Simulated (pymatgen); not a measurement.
# CrCuSe₂: X-ray powder diffraction

CrCuSe₂, trigonal, space group R3m (No. 160), with a = 3.676 Å and c = 19.370 Å. The X-ray powder pattern was calculated from the crystal structure from 5° to 45° for X-rays of 1.2398 Å (kinematic theory, neutral, spherical atoms, the atoms at rest). Lines under 0.5 % of the strongest are left out.

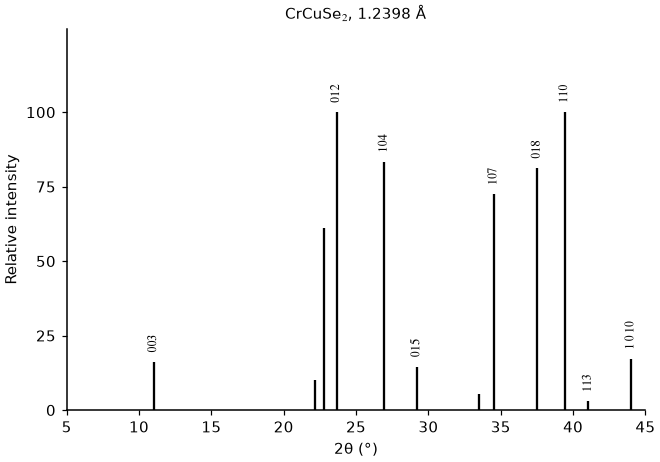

The strongest line is (110) at 2θ = 39.42°, which by Bragg's law belongs to a spacing of 1.838 Å. The next strongest, (012) at 23.66°, reaches 100 % of it. The lines (003), (006) and (009) are orders of reflection by the same planes, stacked along the long c axis. Six lines reach a fifth of the strongest: (101), (012), (104), (107), (018) and (110).

Cost of the run (pymatgen, X-ray powder pattern, CrCuSe2): 1.4 s of wall time on 1 thread of Arm Neoverse V2, shared host.
